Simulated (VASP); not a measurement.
# MnS: convergence with the PAW data sets and smearing, part 3 of 3

Aim: find what the PAW data sets and smearing change for MnS, and what they cost. The series runs use LDA. The start is a computed cell from the Materials Project.

VASP 6.6.1, plane waves and PAW; the level of theory is named at each step.

Still holding for the runs below: The k-mesh is coarse for a metal.

So far. Step 14 (Smearing: ISMEAR = 2, SIGMA = 0.01): Against the first of the series the energy at zero width moves by +0.25 meV an atom while the pressure stays within 0.01 GPa, after 15 cycles in 4.2 s. The entropy term T·S comes to 0.06 meV an atom in size.

### Step 15. Smearing: ISMEAR = 2, SIGMA = 0.05

Level of this step: LDA, spin-polarised from a ferromagnetic start (one magnetic atom a cell); plane waves and PAW (Mn_pv, S) (VASP).

Input file INCAR:

```
SYSTEM = MnS
PREC = Accurate
ENCUT = 400
EDIFF = 1E-06
NELM = 100
ISMEAR = 2
SIGMA = 0.05
LREAL = .FALSE.
ALGO = Normal
GGA = CA
NBANDS = 16
ISPIN = 2
MAGMOM = 4 0
LMAXMIX = 4
LORBIT = 11
LWAVE = .FALSE.
LCHARG = .FALSE.
KPAR = 2
ISIF = 2
```

Input file POSCAR:

```
MnS
1.0
    0.0000000000      2.4734634191      2.4734634191
    2.4734634191      0.0000000000      2.4734634191
    2.4734634191      2.4734634191      0.0000000000
Mn S
1 1
Direct
    0.0000000000      0.0000000000      0.0000000000
    0.2500000000      0.2500000000      0.2500000000
```

Input file KPOINTS:

```
Automatic mesh
0
Gamma
7 7 7
0 0 0
```

Potentials, in the order of the species: Mn_pv and S (PBE family, release 64).

Command:

```bash
$ mpirun -np 2 vasp_std
```

The log of the run:

```text
[... set-up lines as in an earlier step ...]
 entering main loop
       N       E                     dE             d eps       ncg     rms          rms(c)
DAV:   1     0.129536924438E+03    0.12954E+03   -0.94158E+03  1312   0.106E+03
DAV:   2    -0.110116978108E+02   -0.14055E+03   -0.13539E+03  1504   0.306E+02
DAV:   3    -0.162491405510E+02   -0.52374E+01   -0.52128E+01  1528   0.668E+01
DAV:   4    -0.163079779046E+02   -0.58837E-01   -0.58828E-01  1520   0.733E+00
[...]
DAV:  13    -0.155438352693E+02   -0.15326E-04   -0.27142E-05  1472   0.503E-02    0.278E-02
DAV:  14    -0.155438367399E+02   -0.14706E-05   -0.92125E-06  1424   0.216E-02    0.178E-02
DAV:  15    -0.155438369946E+02   -0.25472E-06   -0.12224E-06   848   0.976E-03
   1 F= -.15543837E+02 E0= -.15543630E+02  d E =-.829071E-03  mag=     0.2409
```

Wall time 4.2 s (2 MPI ranks of AMD EPYC 9R45, shared host); peak memory 0.21 GiB; 7.4 s of CPU time.

OUTCAR, selected parts (step 15):

```text
  Total       -1.2486408     -1.2486408     -1.2486408      0.0000000      0.0000000      0.0000000
  in kB      -66.1000267    -66.1000267    -66.1000267      0.0000000      0.0000000      0.0000000
  external PRESSURE =     -66.1000267 kB  Pullay stress =       0.0000000 kB

 POSITION                                       TOTAL-FORCE (eV/Angst)
 -----------------------------------------------------------------------------------
      0.00000      0.00000      0.00000         0.000000      0.000000      0.000000
      1.23673      1.23673      1.23673        -0.000000     -0.000000     -0.000000
 -----------------------------------------------------------------------------------
    total drift:                                0.000001      0.000001      0.000000

  FREE ENERGIE OF THE ION-ELECTRON SYSTEM (eV)
  ---------------------------------------------------
  free  energy   TOTEN  =       -15.5438369946 eV

  energy  without entropy=      -15.5430079232  energy(sigma->0) =      -15.54362973

 magnetization (x)
# of ion       s       p       d       tot
------------------------------------------
    1        0.007   0.003   0.221   0.231
    2       -0.001  -0.005   0.000  -0.006
--------------------------------------------------
tot          0.007  -0.003   0.221   0.224

[... 2 parts as in an earlier step ...]

[... 1 further part left out ...]
[key lines of the parts left out:]
E-fermi :   7.1171
```

Against the run before the energy at zero width moves by -0.26 meV an atom while the pressure stays within 0.01 GPa, after 15 cycles in 4.2 s. The entropy term T·S comes to 0.41 meV an atom in size.

### Step 16. Smearing: ISMEAR = 2, SIGMA = 0.1

Edit INCAR of step 15 so:

```diff
@@ -6,3 +6,3 @@
 ISMEAR = 2
-SIGMA = 0.05
+SIGMA = 0.1
 LREAL = .FALSE.
```

POSCAR is that of step 15.

KPOINTS is that of step 15.

Command:

```bash
$ mpirun -np 2 vasp_std
```

The log of the run:

```text
[... set-up lines as in an earlier step ...]
 entering main loop
       N       E                     dE             d eps       ncg     rms          rms(c)
DAV:   1     0.129536936820E+03    0.12954E+03   -0.94158E+03  1312   0.106E+03
DAV:   2    -0.110134303251E+02   -0.14055E+03   -0.13540E+03  1504   0.306E+02
DAV:   3    -0.162500766326E+02   -0.52366E+01   -0.52128E+01  1528   0.668E+01
DAV:   4    -0.163089207036E+02   -0.58844E-01   -0.58837E-01  1520   0.733E+00
[...]
DAV:  13    -0.155449007501E+02   -0.21219E-04   -0.28457E-05  1448   0.536E-02    0.304E-02
DAV:  14    -0.155449023939E+02   -0.16438E-05   -0.10371E-05  1288   0.298E-02    0.125E-02
DAV:  15    -0.155449024301E+02   -0.36142E-07   -0.11560E-06   760   0.111E-02
   1 F= -.15544902E+02 E0= -.15544230E+02  d E =-.268801E-02  mag=     0.2436
```

Wall time 4.2 s (2 MPI ranks); peak memory 0.21 GiB.

From OUTCAR (step 16):

```text
  Total       -1.2499058     -1.2499058     -1.2499058      0.0000000      0.0000000     -0.0000000
  in kB      -66.1669902    -66.1669902    -66.1669902      0.0000000      0.0000000     -0.0000000
  external PRESSURE =     -66.1669902 kB  Pullay stress =       0.0000000 kB

  FREE ENERGIE OF THE ION-ELECTRON SYSTEM (eV)
  ---------------------------------------------------
  free  energy   TOTEN  =       -15.5449024301 eV

  energy  without entropy=      -15.5422144172  energy(sigma->0) =      -15.54423043

 magnetization (x)
# of ion       s       p       d       tot
------------------------------------------
    1        0.007   0.003   0.221   0.232
    2       -0.001  -0.005   0.000  -0.006
--------------------------------------------------
tot          0.007  -0.002   0.221   0.226

[... 3 parts as in an earlier step ...]

[... 1 further part left out ...]
[key lines of the parts left out:]
E-fermi :   7.1264
```

Against the run before the energy at zero width moves by -0.30 meV an atom and the pressure by -0.01 GPa, after 15 cycles in 4.2 s. The entropy term T·S comes to 1.34 meV an atom in size.

### Step 17. Smearing: ISMEAR = 2, SIGMA = 0.2

Edit INCAR of step 16 so:

```diff
@@ -6,3 +6,3 @@
 ISMEAR = 2
-SIGMA = 0.1
+SIGMA = 0.2
 LREAL = .FALSE.
```

POSCAR is that of step 16.

KPOINTS is that of step 16.

Command:

```bash
$ mpirun -np 2 vasp_std
```

The log of the run:

```text
[... set-up lines as in an earlier step ...]
 entering main loop
       N       E                     dE             d eps       ncg     rms          rms(c)
DAV:   1     0.129536610192E+03    0.12954E+03   -0.94158E+03  1312   0.106E+03
DAV:   2    -0.110168484143E+02   -0.14055E+03   -0.13540E+03  1504   0.306E+02
DAV:   3    -0.162518030781E+02   -0.52350E+01   -0.52132E+01  1528   0.668E+01
DAV:   4    -0.163106327353E+02   -0.58830E-01   -0.58821E-01  1520   0.733E+00
[...]
DAV:  12    -0.155464388885E+02   -0.56613E-05   -0.23825E-04  1440   0.143E-01    0.678E-02
DAV:  13    -0.155464659701E+02   -0.27082E-04   -0.32249E-05  1480   0.534E-02    0.227E-02
DAV:  14    -0.155464656712E+02    0.29899E-06   -0.74477E-06  1448   0.280E-02
   1 F= -.15546466E+02 E0= -.15546097E+02  d E =-.147656E-02  mag=     0.2655
```

The job ended after 4 s (2 MPI ranks; peak memory 0.21 GiB; 7 s of CPU time).

OUTCAR, selected parts (step 17):

```text
  Total       -1.2703699     -1.2703699     -1.2703699      0.0000000      0.0000000     -0.0000000
  in kB      -67.2503111    -67.2503111    -67.2503111      0.0000000      0.0000000     -0.0000000
  external PRESSURE =     -67.2503111 kB  Pullay stress =       0.0000000 kB

  FREE ENERGIE OF THE ION-ELECTRON SYSTEM (eV)
  ---------------------------------------------------
  free  energy   TOTEN  =       -15.5464656712 eV

  energy  without entropy=      -15.5449891112  energy(sigma->0) =      -15.54609653

 magnetization (x)
# of ion       s       p       d       tot
------------------------------------------
    1        0.008   0.003   0.241   0.253
    2       -0.001  -0.006   0.000  -0.006
--------------------------------------------------
tot          0.007  -0.002   0.241   0.246

[... 3 parts as in an earlier step ...]

[... 1 further part left out ...]
[key lines of the parts left out:]
E-fermi :   7.1280
```

Against the run before the energy at zero width moves by -0.93 meV an atom and the pressure by -0.11 GPa, after 14 cycles in 4 s. The entropy term T·S comes to 0.74 meV an atom in size.

### Step 18. Smearing: ISMEAR = 2, SIGMA = 0.5

Edit INCAR of step 17 so:

```diff
@@ -6,3 +6,3 @@
 ISMEAR = 2
-SIGMA = 0.2
+SIGMA = 0.5
 LREAL = .FALSE.
```

POSCAR is that of step 17.

KPOINTS is that of step 17.

Command:

```bash
$ mpirun -np 2 vasp_std
```

The log of the run:

```text
[... set-up lines as in an earlier step ...]
 entering main loop
       N       E                     dE             d eps       ncg     rms          rms(c)
DAV:   1     0.129537927764E+03    0.12954E+03   -0.94158E+03  1312   0.106E+03
DAV:   2    -0.110227431399E+02   -0.14056E+03   -0.13540E+03  1504   0.306E+02
DAV:   3    -0.162600306034E+02   -0.52373E+01   -0.52134E+01  1528   0.668E+01
DAV:   4    -0.163188289275E+02   -0.58798E-01   -0.58790E-01  1520   0.733E+00
[...]
DAV:  16    -0.155485024404E+02   -0.10893E-04   -0.59417E-05  1320   0.678E-02    0.110E-02
DAV:  17    -0.155485037381E+02   -0.12977E-05   -0.45957E-06  1320   0.169E-02    0.536E-03
DAV:  18    -0.155485037846E+02   -0.46482E-07   -0.13498E-07   656   0.316E-03
   1 F= -.15548504E+02 E0= -.15549283E+02  d E =0.311503E-02  mag=    -0.0001
```

Wall time 5 s (2 MPI ranks); peak memory 0.21 GiB.

Parts of OUTCAR (step 18):

```text
  Total       -1.2909905     -1.2909905     -1.2909905      0.0000000      0.0000000     -0.0000000
  in kB      -68.3419159    -68.3419159    -68.3419159      0.0000000      0.0000000     -0.0000000
  external PRESSURE =     -68.3419159 kB  Pullay stress =       0.0000000 kB

  FREE ENERGIE OF THE ION-ELECTRON SYSTEM (eV)
  ---------------------------------------------------
  free  energy   TOTEN  =       -15.5485037846 eV

  energy  without entropy=      -15.5516188129  energy(sigma->0) =      -15.54928254

[... 4 parts as in an earlier step ...]

[... 1 further part left out ...]
[key lines of the parts left out:]
E-fermi :   7.1378
```

Against the run before the energy at zero width moves by -1.59 meV an atom and the pressure by -0.11 GPa, after 18 cycles in 5 s. The entropy term T·S comes to 1.56 meV an atom in size.

### Step 19. Smearing: ISMEAR = -5

Edit INCAR of step 18 so:

```diff
@@ -5,4 +5,4 @@
 NELM = 100
-ISMEAR = 2
-SIGMA = 0.5
+ISMEAR = -5
+SIGMA = 0.05
 LREAL = .FALSE.
```

POSCAR is that of step 18.

KPOINTS is that of step 18.

Command:

```bash
$ mpirun -np 2 vasp_std
```

The log of the run:

```text
[... set-up lines as in an earlier step ...]
 entering main loop
       N       E                     dE             d eps       ncg     rms          rms(c)
DAV:   1     0.129535229382E+03    0.12954E+03   -0.94158E+03  1312   0.106E+03
DAV:   2    -0.110236813515E+02   -0.14056E+03   -0.13537E+03  1504   0.306E+02
DAV:   3    -0.162597446220E+02   -0.52361E+01   -0.52171E+01  1528   0.668E+01
DAV:   4    -0.163185542538E+02   -0.58810E-01   -0.58846E-01  1520   0.734E+00
[...]
DAV:  15    -0.155513093955E+02   -0.36922E-05   -0.34087E-05  1416   0.514E-02    0.107E-02
DAV:  16    -0.155513061651E+02    0.32303E-05   -0.40568E-06  1080   0.146E-02    0.384E-03
DAV:  17    -0.155513062632E+02   -0.98013E-07   -0.29615E-07   664   0.425E-03
   1 F= -.15551306E+02 E0= -.15551306E+02  d E =0.000000E+00  mag=    -0.0002
 -----------------------------------------------------------------------------
|                                                                             |
|           W    W    AA    RRRRR   N    N  II  N    N   GGGG   !!!           |
|           W    W   A  A   R    R  NN   N  II  NN   N  G    G  !!!           |
|           W    W  A    A  R    R  N N  N  II  N N  N  G       !!!           |
|           W WW W  AAAAAA  RRRRR   N  N N  II  N  N N  G  GGG   !            |
|           WW  WW  A    A  R   R   N   NN  II  N   NN  G    G                |
|           W    W  A    A  R    R  N    N  II  N    N   GGGG   !!!           |
|                                                                             |
|     Tetrahedron method does not include variations of the Fermi             |
|     occupations, so forces and stress will be inaccurate. We suggest        |
|     using a different smearing scheme ISMEAR = 1 or 2 for metals in         |
|     relaxations.                                                            |
|                                                                             |
 -----------------------------------------------------------------------------
```

Wall time 4.8 s (2 MPI ranks); peak memory 0.21 GiB; 8.5 s of CPU time.

Parts of OUTCAR (step 19):

```text
  Total       -1.2891801     -1.2891801     -1.2891801      0.0000000      0.0000000      0.0000000
  in kB      -68.2460772    -68.2460772    -68.2460772      0.0000000      0.0000000      0.0000000
  external PRESSURE =     -68.2460772 kB  Pullay stress =       0.0000000 kB

  FREE ENERGIE OF THE ION-ELECTRON SYSTEM (eV)
  ---------------------------------------------------
  free  energy   TOTEN  =       -15.5513062632 eV

  energy  without entropy=      -15.5513062632  energy(sigma->0) =      -15.55130626

 magnetization (x)
# of ion       s       p       d       tot
------------------------------------------
    1        0.000   0.000   0.000   0.000
    2       -0.000  -0.000   0.000  -0.000
--------------------------------------------------
tot          0.000  -0.000   0.000   0.000

[... 3 parts as in an earlier step ...]

[... 1 further part left out ...]
[key lines of the parts left out:]
E-fermi :   7.1182
```

With tetrahedra the forces and stress of a metal are not exact derivatives of the energy.

Against the first of the series the energy at zero width moves by -3.85 meV an atom and the pressure by -0.22 GPa, after 17 cycles in 4.8 s.

### Step 20. The smearing series as a table

This step: convergence of LDA results with the smearing; plane waves and PAW (VASP 6.6.1).

No new run; the numbers come from the runs before.

One cell and one 7×7×7 mesh. Free energy against width, by row:

| Fermi-Dirac width σ (eV) | free energy less that at the narrowest width (meV/atom) |
| --- | --- |
| 0.01 | 0 |
| 0.05 | -6.21 |
| 0.1 | -21.94 |
| 0.2 | -78.9 |
| 0.5 | -468.3 |

Differences are taken from the run with ISMEAR = -1, SIGMA = 0.01. Results of the series, by row:

| setting | status | energy less the reference (meV/atom) | pressure (GPa) | moment (μB) | SCF cycles | wall time (s) |
| --- | --- | --- | --- | --- | --- | --- |
| ISMEAR = -1, SIGMA = 0.01 | converged | 0 | -6.603 | 0.2338 | 15 | 4.2 |
| ISMEAR = -1, SIGMA = 0.05 | converged | -1.031 | -6.564 | 0.1635 | 16 | 4.4 |
| ISMEAR = -1, SIGMA = 0.1 | converged | -2.722 | -6.415 | 0.002193 | 17 | 4.8 |
| ISMEAR = -1, SIGMA = 0.2 | converged | -4.016 | -5.4 | -4.14e-4 | 16 | 4.6 |
| ISMEAR = -1, SIGMA = 0.5 | converged | -20.26 | 0.9935 | -5.63e-4 | 16 | 4.6 |
| ISMEAR = 2, SIGMA = 0.01 | converged | 0.246 | -6.606 | 0.2353 | 15 | 4.2 |
| ISMEAR = 2, SIGMA = 0.05 | converged | -0.01497 | -6.61 | 0.2407 | 15 | 4.2 |
| ISMEAR = 2, SIGMA = 0.1 | converged | -0.3153 | -6.617 | 0.2435 | 15 | 4.2 |
| ISMEAR = 2, SIGMA = 0.2 | converged | -1.248 | -6.725 | 0.2645 | 14 | 4 |
| ISMEAR = 2, SIGMA = 0.5 | converged | -2.841 | -6.834 | -2.00e-4 | 18 | 5 |
| ISMEAR = -5 | converged | -3.853 | -6.825 | 5.83e-4 | 17 | 4.8 |

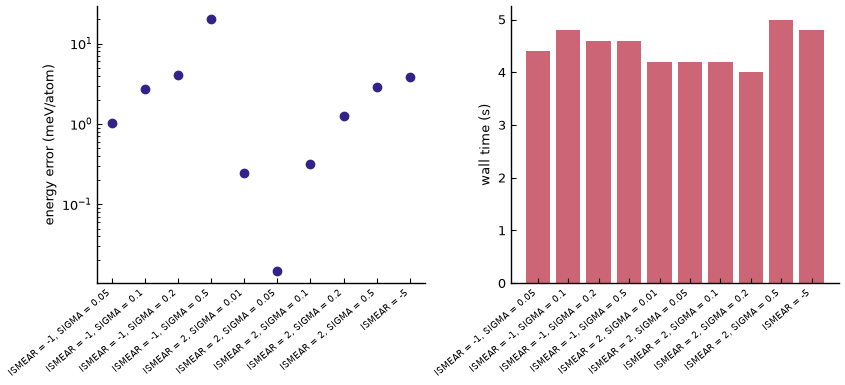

The energy error in size, against the reference run (errors under 0.01 are drawn at 0.01), and the wall time by setting.

### Step 21. Outcome

```json
{"spread of the pressure over the PAW data sets": "2.01 GPa", "spread of the pressure over the smearing": "7.83 GPa", "spread of the energy over the smearing": "20.5 meV/atom"}
```

The choice of data set moves the pressure between -7.22 GPa (semicore 64: Mn_sv S) and -5.21 GPa (minimal 64: Mn S); the cutoffs differ too (400, 500, 510 and 530 eV). The usual rule keeps the entropy term T·S under 1 meV an atom, which holds up to a width of 0.01 eV for Fermi-Dirac and 0.05 eV for second-order Methfessel-Paxton. That rule is made for Methfessel-Paxton; with the other schemes the zero-width estimate is the energy to use. Farthest in energy from the narrowest smearing lies ISMEAR = -1, SIGMA = 0.5 (-20.3 meV an atom, +7.60 GPa). On a fixed mesh a narrow width is not the exact answer for a metal: it samples the Fermi surface more noisily. Data sets differ in their zero of energy, so energies are not compared. Forces vanish by symmetry in this cell, so the series can't test them.

[Lines on the potential files, build, host, timing and source positions are cut from VASP's logs without a mark.]

[Logs are printed without paths, hosts, clocks, repeated set-up lines and the standing remarks that a program may print on its own settings, such as how far it seeks lower states.]

[Hosts, paths, dates, database ids (printed as entryN), source tags and the programs' standing remarks are cut or masked in the printed files.]

[A measured line is paired with the nearest computed mode of its activity, which favours agreement.]

[In band tables of VASP the shares of atoms and orbitals are scaled to a sum of 1 inside the atoms' spheres.]
